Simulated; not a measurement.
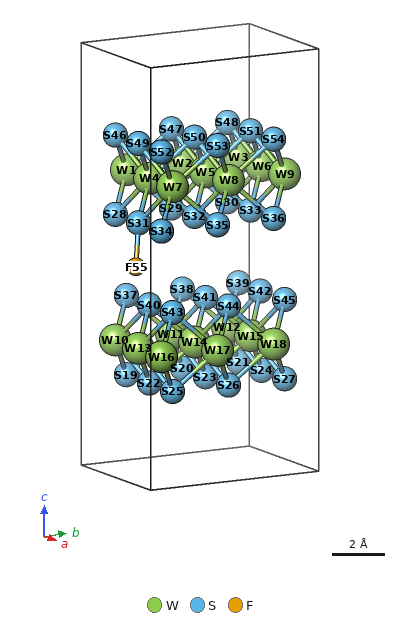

Figure 1. The input geometry (ball-and-stick view of the cell of the calculation, with the vacuum cut short, seen slightly off an axis; atoms are numbered from 1 in the order of the input). An atom can appear more than once, as a periodic image.

# Geometry relaxation, with input and output: W₁₈S₃₆F (part 1 of 4)

- system: W₁₈S₃₆F (defect cell, 55 atoms in the cell)
- method: DFT PBE, scalar-relativistic, plane waves, PAW, spin-polarised

The structure derives from a Materials Project entry. Figures and captions count atoms from 1; the log counts them from 0 in places.

**The program's output**
```
settings of this run that can trade accuracy for cost: output.eigenvalues: false. Do not mix this run's numbers with those of runs without the same settings; the input reference describes each key
Engine: dft, aarch64-unknown-linux-gnu
Pseudopotentials: kind: paw
Pseudopotential: W, paw, valence charge 14, recommended cutoff 420 eV (normal), W.paw
Pseudopotential: S, paw, valence charge 6, recommended cutoff 420 eV (normal), S.paw
Pseudopotential: F, paw, valence charge 7, recommended cutoff 420 eV (normal), F.paw
Functional definition: PBE
  parameter kappa = 0.804
  parameter beta = 0.06672455060314922
  exchange = pbe_x(kappa = kappa, mu = beta*pi^2/3)
  correlation = pbe_c(beta = beta)
Crystal: 55 atoms, lattice volume = 1869.299 Å³
Basis set: ecut = 420 eV, 36463 PW (Γ), exchange–correlation on 128×128×320 points (8 copies of the dense FFT grid, shifted against one another)
Bands: 294, of which v1, the nominal top of the filled ones, is band 238 counted from 1 (237 counted from 0)
Symmetry: 1 space group operations
Space group: P1 (ITA 1), of the structure as read, at distance tolerance 1.2e-4 Å
Magnetic group: BNS 1.1 (UNI 1), of the structure as read, at distance tolerance 1.2e-4 Å
k-points: 5 of 9 (time reversal used)
Non-local potential: W, projectors of the file, l = 0: 3, l = 1: 2, l = 2: 2, l = 3: 1
Non-local potential: S, projectors of the file, l = 0: 2, l = 1: 2, l = 2: 2
Non-local potential: F, projectors of the file, l = 0: 2, l = 1: 2, l = 2: 1
PAW form: soft (Blöchl's): semilocal exchange-correlation on the pseudo side does not see the compensation charge
PAW one-centre angular grid: W, 590 points (default); XC on 64 Gauss nodes
PAW one-centre angular grid: S, 110 points (default); XC on 64 Gauss nodes
PAW one-centre angular grid: F, 110 points (default); XC on 64 Gauss nodes
Initial density: superposition of atomic densities (neutral atoms: chi_scale 0, normalization atom)
Starting moments: Σ|m| = 2 μB on 4 of 55 sites
Initial wavefunctions: pseudopotential atomic-orbital guess
Functional: x = pbe(κ = 0.804, μ = 0.2195149727645171), c = pbe(β = 0.06672455060314922)
SCF iter   1: F=—  HF=-220255.266700 eV  |F-HF|=—  |Δ(HF+E_count)|=         —  Δρ=1.83e-2 (↑1.71e-2 ↓1.83e-2)  dr2=2.48e1  dr2_m=1.85e-1  M=1.000 μB ∫|m|=1.257 μB  β_m=0.30  ethr=3.10e-3  ⟨swp⟩=7.3  Hψ=13373  notcnv=0
Mixer restart at iter 1: flushing history
preconditioner: auto → Resta (q_TF=auto, 2.171 Å⁻¹)  ε∞=4.2  [insulator: Δε(μ)=0.237 eV  Ē_g=8.683 eV  σ=0.050 eV  W_gap=1.00  n_scr=334 (ndim 8)  ℏωp=15.6 eV  f_vac=0.451  D(μ)=0.01/eV (n_scr^D=0)  ε∞_Penn≈4.2  vacuum switching on, ρ_ref=5.5e-3 e/Å³]
spin=Collinear: Resta preconditioning applied to the charge; magnetization (m = ρ↑ − ρ↓) channel mixes plain (no charge-response kernel on spin).
SCF iter   2: F=—  HF=-220251.767557 eV  |F-HF|=—  |Δ(HF+E_count)|=    3.50e0  Δρ=1.16e-2 (↑1.08e-2 ↓1.16e-2)  dr2=9.75e0  dr2_m=1.02e-1  M=1.000 μB ∫|m|=1.195 μB  β_m=0.49  ethr=3.10e-3  ⟨swp⟩=2.0  Hψ=4760  notcnv=0  defer=480
SCF iter   3: F=—  HF=-220250.590757 eV  |F-HF|=—  |Δ(HF+E_count)|=    1.18e0  Δρ=4.20e-3 (↑3.89e-3 ↓4.20e-3)  dr2=1.05e0  dr2_m=1.59e-2  M=0.999 μB ∫|m|=1.115 μB  β_m=0.54  ethr=2.05e-3  ⟨swp⟩=2.6  Hψ=4692  notcnv=0  defer=480
SCF iter   4: F=—  HF=-220250.665707 eV  |F-HF|=—  |Δ(HF+E_count)|=   7.49e-2  Δρ=1.26e-3 (↑1.23e-3 ↓1.26e-3)  dr2=1.50e-1  dr2_m=1.72e-3  M=0.999 μB ∫|m|=1.102 μB  β_m=0.69  ethr=2.20e-4  ⟨swp⟩=3.3  Hψ=4595  notcnv=0  defer=495
SCF iter   5: F=—  HF=-220250.682766 eV  |F-HF|=—  |Δ(HF+E_count)|=         —  Δρ=6.45e-4 (↑6.45e-4 ↓5.74e-4)  dr2=1.26e-1  dr2_m=1.51e-4  M=0.999 μB ∫|m|=1.099 μB  β_m=0.69  ethr=3.15e-5  ⟨swp⟩=2.0  Hψ=4697  notcnv=0  defer=505
SCF iter   6: F=—  HF=-220250.687875 eV  |F-HF|=—  |Δ(HF+E_count)|=   5.11e-3  Δρ=5.13e-4 (↑5.10e-4 ↓5.13e-4)  dr2=8.02e-2  dr2_m=2.33e-5  M=0.999 μB ∫|m|=1.105 μB  β_m=0.55  ethr=2.65e-5  ⟨swp⟩=2.0  Hψ=4164  notcnv=0  defer=506
SCF iter   7: F=—  HF=-220250.680403 eV  |F-HF|=—  |Δ(HF+E_count)|=   7.47e-3  Δρ=1.77e-4 (↑1.71e-4 ↓1.77e-4)  dr2=9.55e-3  dr2_m=6.64e-6  M=0.999 μB ∫|m|=1.105 μB  β_m=0.71  ethr=1.69e-5  ⟨swp⟩=2.0  Hψ=3705  notcnv=0  defer=501
SCF iter   8: F=—  HF=-220250.679844 eV  |F-HF|=—  |Δ(HF+E_count)|=   5.59e-4  Δρ=9.94e-5 (↑9.45e-5 ↓9.94e-5)  dr2=2.54e-3  dr2_m=1.83e-6  M=0.999 μB ∫|m|=1.106 μB  β_m=0.66  ethr=2.01e-6  ⟨swp⟩=2.0  Hψ=4553  notcnv=0  defer=504
SCF iter   9: F=—  HF=-220250.679777 eV  |F-HF|=—  |Δ(HF+E_count)|=   6.68e-5  Δρ=2.30e-5 (↑2.30e-5 ↓2.13e-5)  dr2=9.63e-5  dr2_m=2.39e-7  M=0.999 μB ∫|m|=1.107 μB  β_m=0.73  ethr=5.35e-7  ⟨swp⟩=2.0  Hψ=3980  notcnv=0  defer=507
SCF iter  10: F=—  HF=-220250.679798 eV  |F-HF|=—  |Δ(HF+E_count)|=   2.15e-5  Δρ=1.23e-5 (↑1.23e-5 ↓1.18e-5)  dr2=3.28e-5  dr2_m=5.74e-8  M=0.999 μB ∫|m|=1.108 μB  β_m=0.65  ethr=2.03e-8  ⟨swp⟩=2.0  Hψ=4758  notcnv=0  defer=507
SCF iter  11: F=-220250.679797 eV  HF=-220250.679800 eV  |F-HF|=3.23e-6  |Δ(HF+E_count)|=   1.32e-6  Δρ=4.51e-6 (↑4.51e-6 ↓4.51e-6)  dr2=4.38e-6  dr2_m=1.04e-8  M=0.999 μB ∫|m|=1.108 μB  ethr=6.90e-9  ⟨swp⟩=2.2  Hψ=8465  notcnv=0
SCF 1 converged in 11 iterations: F = -220250.679797 eV  dr2 = 4.38e-6
  greatest PAW one-centre occupation: 1.000 electrons in one spin orbital (limit 2), on the W atom at site 4 (counted from 0), in its partial waves of l = 0
relax step   1: F+E_penalty+E_count = -220250.67979657 eV  Δ(F+E_penalty+E_count) = +0.000e0 eV  max|allowed force component| = 2.248e0 eV/Å  Δτ_max = 0.0000 Å  (11 SCF iters, dr2 threshold 6.25e-5 eV, accepted)
Initial density: handed on by an earlier stage of this run
Starting moments: Σ|m| = 2 μB on 4 of 55 sites; this step starts from the density that it was given
Initial wavefunctions: those handed on with the density
iter 1 solved again at ethr=1.05e-4 eV; its pass at ethr=3.10e-3 eV (dr2=5.00e-1 eV) is discarded
SCF iter   1: F=—  HF=-220251.258755 eV  |F-HF|=—  |Δ(HF+E_count)|=         —  Δρ=4.99e-3 (↑2.76e-3 ↓4.99e-3)  dr2=5.14e-1  dr2_m=5.76e-2  M=1.000 μB ∫|m|=1.126 μB  β_m=0.30  ethr=1.05e-4  ⟨swp⟩=2.0  Hψ=11544  notcnv=0  defer=501
preconditioner: auto → Resta (q_TF=auto, 2.171 Å⁻¹)  ε∞=4.5  [insulator: Δε(μ)=0.265 eV  Ē_g=8.326 eV  σ=0.050 eV  W_gap=1.00  n_scr=334 (ndim 8)  ℏωp=15.6 eV  f_vac=0.453  D(μ)=0.01/eV (n_scr^D=0)  ε∞_Penn≈4.5  vacuum switching on, ρ_ref=5.0e-3 e/Å³]
spin=Collinear: Resta preconditioning applied to the charge; magnetization (m = ρ↑ − ρ↓) channel mixes plain (no charge-response kernel on spin).
SCF iter   2: F=—  HF=-220251.232250 eV  |F-HF|=—  |Δ(HF+E_count)|=   2.65e-2  Δρ=3.41e-3 (↑1.87e-3 ↓3.41e-3)  dr2=1.75e-1  dr2_m=3.06e-2  M=1.000 μB ∫|m|=1.121 μB  β_m=0.52  ethr=1.05e-4  ⟨swp⟩=2.0  Hψ=4600  notcnv=0  defer=501
SCF iter   3: F=—  HF=-220251.239025 eV  |F-HF|=—  |Δ(HF+E_count)|=   6.77e-3  Δρ=1.09e-3 (↑7.26e-4 ↓1.09e-3)  dr2=5.27e-2  dr2_m=3.27e-3  M=1.000 μB ∫|m|=1.117 μB  β_m=0.54  ethr=3.69e-5  ⟨swp⟩=2.0  Hψ=4600  notcnv=0  defer=501
SCF iter   4: F=—  HF=-220251.239256 eV  |F-HF|=—  |Δ(HF+E_count)|=   2.31e-4  Δρ=2.44e-4 (↑2.44e-4 ↓2.42e-4)  dr2=6.21e-3  dr2_m=1.69e-4  M=1.000 μB ∫|m|=1.118 μB  β_m=0.52  ethr=1.11e-5  ⟨swp⟩=2.0  Hψ=4595  notcnv=0  defer=501
SCF iter   5: F=—  HF=-220251.238985 eV  |F-HF|=—  |Δ(HF+E_count)|=   2.71e-4  Δρ=1.24e-4 (↑1.03e-4 ↓1.24e-4)  dr2=9.04e-4  dr2_m=4.73e-5  M=1.000 μB ∫|m|=1.119 μB  β_m=0.61  ethr=1.31e-6  ⟨swp⟩=2.0  Hψ=4444  notcnv=0  defer=501
SCF iter   6: F=—  HF=-220251.239176 eV  |F-HF|=—  |Δ(HF+E_count)|=   1.90e-4  Δρ=6.79e-5 (↑4.24e-5 ↓6.79e-5)  dr2=2.39e-4  dr2_m=1.25e-5  M=1.000 μB ∫|m|=1.119 μB  β_m=0.62  ethr=1.90e-7  ⟨swp⟩=2.4  Hψ=4824  notcnv=0  defer=501
iter 7 did not close the SCF: its close was put off for a magnetic moment that had not settled (scf_convergence_deferred on its scf_iter line)
SCF iter   7: F=-220251.239254 eV  HF=-220251.239258 eV  |F-HF|=4.58e-6  |Δ(HF+E_count)|=   8.26e-5  Δρ=1.96e-5 (↑1.96e-5 ↓1.60e-5)  dr2=2.82e-5  dr2_m=1.75e-6  M=1.000 μB ∫|m|=1.120 μB  β_m=0.75  ethr=2.11e-8  ⟨swp⟩=2.5  Hψ=10928  notcnv=0
SCF iter   8: F=-220251.239247 eV  HF=-220251.239269 eV  |F-HF|=2.21e-5  |Δ(HF+E_count)|=   1.10e-5  Δρ=1.18e-5 (↑1.18e-5 ↓1.08e-5)  dr2=2.62e-5  dr2_m=5.06e-8  M=1.000 μB ∫|m|=1.120 μB  ethr=5.93e-9  ⟨swp⟩=1.0  Hψ=7575  notcnv=0
SCF 2 converged in 8 iterations: F = -220251.239247 eV  dr2 = 2.62e-5
relax step   2: F+E_penalty+E_count = -220251.23924698 eV  Δ(F+E_penalty+E_count) = -5.595e-1 eV  max|allowed force component| = 5.151e-1 eV/Å  Δτ_max = 0.1993 Å  (8 SCF iters, dr2 threshold 1.00e-4 eV, accepted)
[... from here on the SCF iterations and repeated set-up lines of each step are left out, up to the last step ...]
SCF 3 converged in 9 iterations: F = -220251.647365 eV  dr2 = 3.20e-6
relax step   3: F+E_penalty+E_count = -220251.64736484 eV  Δ(F+E_penalty+E_count) = -4.081e-1 eV  max|allowed force component| = 6.396e-1 eV/Å  Δτ_max = 0.1945 Å  (9 SCF iters, dr2 threshold 1.66e-5 eV, accepted)
SCF 4 converged in 10 iterations: F = -220251.832999 eV  dr2 = 1.59e-6
relax step   4: F+E_penalty+E_count = -220251.83299944 eV  Δ(F+E_penalty+E_count) = -1.856e-1 eV  max|allowed force component| = 3.724e-1 eV/Å  Δτ_max = 0.1929 Å  (10 SCF iters, dr2 threshold 2.56e-5 eV, accepted)
SCF 5 converged in 11 iterations: F = -220251.859345 eV  dr2 = 8.04e-6
relax step   5: F+E_penalty+E_count = -220251.85934535 eV  Δ(F+E_penalty+E_count) = -2.635e-2 eV  max|allowed force component| = 2.733e-1 eV/Å  Δτ_max = 0.1560 Å  (11 SCF iters, dr2 threshold 4.70e-5 eV, accepted)
SCF 6 converged in 9 iterations: F = -220251.897652 eV  dr2 = 5.16e-6
relax step   6: F+E_penalty+E_count = -220251.89765181 eV  Δ(F+E_penalty+E_count) = -3.831e-2 eV  max|allowed force component| = 1.495e-1 eV/Å  Δτ_max = 0.2000 Å  (9 SCF iters, dr2 threshold 2.53e-5 eV, accepted)
SCF 7 converged in 8 iterations: F = -220251.913370 eV  dr2 = 2.63e-6
relax step   7: F+E_penalty+E_count = -220251.91337005 eV  Δ(F+E_penalty+E_count) = -1.572e-2 eV  max|allowed force component| = 1.723e-2 eV/Å  Δτ_max = 0.1226 Å  (8 SCF iters, dr2 threshold 6.69e-6 eV, accepted)
SCF 8 converged in 5 iterations: F = -220251.913372 eV  dr2 = 4.10e-9
relax step   8: F+E_penalty+E_count = -220251.91337190 eV  Δ(F+E_penalty+E_count) = -1.845e-6 eV  max|allowed force component| = 1.731e-2 eV/Å  Δτ_max = 0.0000 Å  (5 SCF iters, accepted)
SCF 9 converged in 12 iterations: F = -220251.920649 eV  dr2 = 1.50e-8
relax step   9: F+E_penalty+E_count = -220251.92064863 eV  Δ(F+E_penalty+E_count) = -7.277e-3 eV  max|allowed force component| = 3.011e-2 eV/Å  Δτ_max = 0.1017 Å  (12 SCF iters, accepted)
SCF iter   1: F=—  HF=-220251.933591 eV  |F-HF|=—  |Δ(HF+E_count)|=         —  Δρ=2.56e-3 (↑1.86e-3 ↓2.56e-3)  dr2=1.99e-1  dr2_m=1.33e-2  M=1.000 μB ∫|m|=1.110 μB  β_m=0.65  ethr=4.16e-4  ⟨swp⟩=4.8  Hψ=7590  notcnv=0  defer=510
preconditioner: auto → Resta (q_TF=auto, 2.171 Å⁻¹)  ε∞=4.5  [insulator: Δε(μ)=0.252 eV  Ē_g=8.277 eV  σ=0.050 eV  W_gap=1.00  n_scr=334 (ndim 8)  ℏωp=15.6 eV  f_vac=0.456  D(μ)=0.01/eV (n_scr^D=0)  ε∞_Penn≈4.5  vacuum switching on, ρ_ref=5.0e-3 e/Å³]
spin=Collinear: Resta preconditioning applied to the charge; magnetization (m = ρ↑ − ρ↓) channel mixes plain (no charge-response kernel on spin).
SCF iter   2: F=—  HF=-220251.927647 eV  |F-HF|=—  |Δ(HF+E_count)|=   5.94e-3  Δρ=9.02e-4 (↑7.03e-4 ↓9.02e-4)  dr2=8.16e-2  dr2_m=2.02e-3  M=1.000 μB ∫|m|=1.108 μB  β_m=0.52  ethr=4.19e-5  ⟨swp⟩=2.0  Hψ=5026  notcnv=0  defer=510
SCF iter   3: F=—  HF=-220251.923645 eV  |F-HF|=—  |Δ(HF+E_count)|=   4.00e-3  Δρ=5.98e-4 (↑5.00e-4 ↓5.98e-4)  dr2=1.95e-2  dr2_m=6.92e-4  M=1.000 μB ∫|m|=1.108 μB  β_m=0.57  ethr=1.72e-5  ⟨swp⟩=2.0  Hψ=3821  notcnv=0  defer=510
SCF iter   4: F=—  HF=-220251.923233 eV  |F-HF|=—  |Δ(HF+E_count)|=   4.12e-4  Δρ=8.71e-5 (↑8.71e-5 ↓8.68e-5)  dr2=4.66e-4  dr2_m=9.20e-6  M=1.000 μB ∫|m|=1.108 μB  β_m=0.66  ethr=4.10e-6  ⟨swp⟩=2.0  Hψ=4581  notcnv=0  defer=510
SCF iter   5: F=—  HF=-220251.923267 eV  |F-HF|=—  |Δ(HF+E_count)|=   3.44e-5  Δρ=4.87e-5 (↑4.25e-5 ↓4.87e-5)  dr2=3.41e-4  dr2_m=2.32e-6  M=1.000 μB ∫|m|=1.109 μB  β_m=0.61  ethr=9.80e-8  ⟨swp⟩=3.0  Hψ=4978  notcnv=0  defer=510
SCF iter   6: F=—  HF=-220251.923255 eV  |F-HF|=—  |Δ(HF+E_count)|=   1.25e-5  Δρ=1.86e-5 (↑1.54e-5 ↓1.86e-5)  dr2=5.02e-5  dr2_m=4.10e-7  M=1.000 μB ∫|m|=1.109 μB  β_m=0.59  ethr=7.19e-8  ⟨swp⟩=2.0  Hψ=4593  notcnv=0  defer=510
SCF iter   7: F=—  HF=-220251.923244 eV  |F-HF|=—  |Δ(HF+E_count)|=   1.13e-5  Δρ=8.95e-6 (↑8.95e-6 ↓6.99e-6)  dr2=8.09e-6  dr2_m=1.06e-7  M=1.000 μB ∫|m|=1.109 μB  β_m=0.69  ethr=1.06e-8  ⟨swp⟩=2.0  Hψ=4598  notcnv=0  defer=510
SCF iter   8: F=—  HF=-220251.923244 eV  |F-HF|=—  |Δ(HF+E_count)|=   4.54e-7  Δρ=3.22e-6 (↑3.12e-6 ↓3.22e-6)  dr2=1.97e-6  dr2_m=4.18e-9  M=1.000 μB ∫|m|=1.109 μB  β_m=0.64  ethr=1.70e-9  ⟨swp⟩=2.0  Hψ=4597  notcnv=0  defer=510
SCF iter   9: F=—  HF=-220251.923244 eV  |F-HF|=—  |Δ(HF+E_count)|=   1.36e-7  Δρ=1.52e-6 (↑1.47e-6 ↓1.52e-6)  dr2=2.67e-7  dr2_m=4.69e-9  M=1.000 μB ∫|m|=1.109 μB  β_m=0.69  ethr=4.15e-10  ⟨swp⟩=2.0  Hψ=4595  notcnv=0  defer=510
iter 10 did not close the SCF: its close was put off for a magnetic moment that had not settled (scf_convergence_deferred on its scf_iter line)
SCF iter  10: F=-220251.923244 eV  HF=-220251.923244 eV  |F-HF|=5.62e-8  |Δ(HF+E_count)|=   8.56e-9  Δρ=9.48e-7 (↑6.71e-7 ↓9.48e-7)  dr2=8.70e-8  dr2_m=2.49e-9  M=1.000 μB ∫|m|=1.109 μB  β_m=0.73  ethr=2.11e-11  ⟨swp⟩=3.0  Hψ=10821  notcnv=0
SCF iter  11: F=-220251.923244 eV  HF=-220251.923244 eV  |F-HF|=5.89e-8  |Δ(HF+E_count)|=   5.73e-9  Δρ=7.09e-7 (↑5.28e-7 ↓7.09e-7)  dr2=6.83e-8  dr2_m=6.88e-10  M=1.000 μB ∫|m|=1.109 μB  ethr=1.83e-11  ⟨swp⟩=2.0  Hψ=8238  notcnv=0
SCF 10 converged in 11 iterations: F = -220251.923244 eV  dr2 = 6.83e-8
relax step  10: F+E_penalty+E_count = -220251.92324399 eV  Δ(F+E_penalty+E_count) = -2.595e-3 eV  max|allowed force component| = 2.085e-2 eV/Å  Δτ_max = 0.0547 Å  (11 SCF iters, accepted)
```

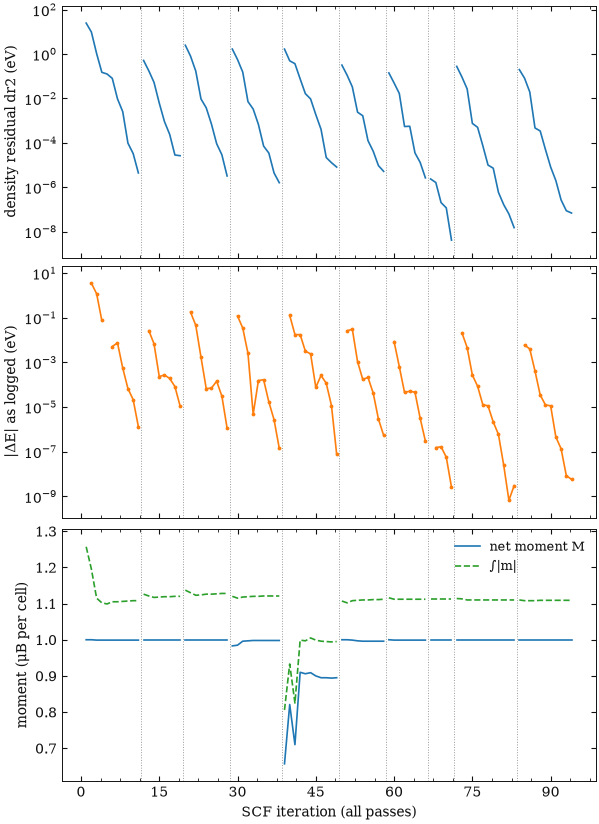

Figure 2. Convergence of the self-consistent field: density residual dr2, size of the energy change and magnetic moment against the SCF iteration. The dotted lines part the SCF passes of the relaxation: geometry steps, rejected trials and re-solves on a re-selected basis. The 10 passes take 5 to 12 iterations each, 94 in all. The net moment starts and ends at 1.0 μB per cell.

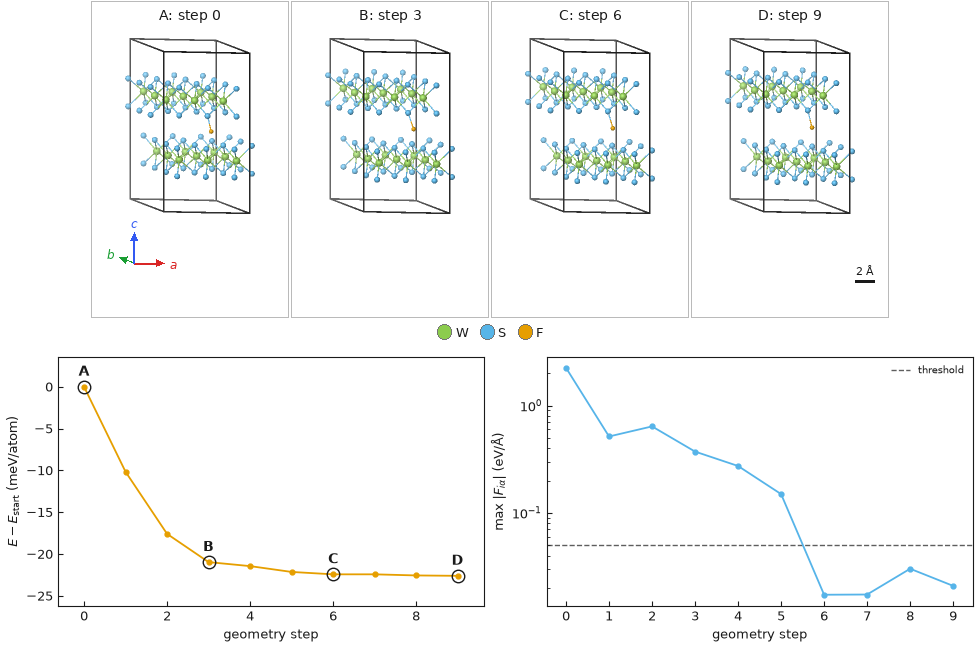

Figure 3. Frames of the relaxation (ball-and-stick view of the cell of the calculation, with the vacuum cut short, with bonded neighbours outside it, seen slightly off an axis) above the curves, on which the letters mark them (the first geometry is step 0 here and step 1 in the log).

The run behind this (55 atoms in its input) took 27 min of wall time on 8 threads of Arm Neoverse V1, with a peak memory of 12 GiB. Launch command: `dft run input.yaml --threads 8 --pin off --max-ram 16384MiB --backend cpu --events-out ev --progress --plain --runs-dir out`. The host was shared, and the program was a development build.
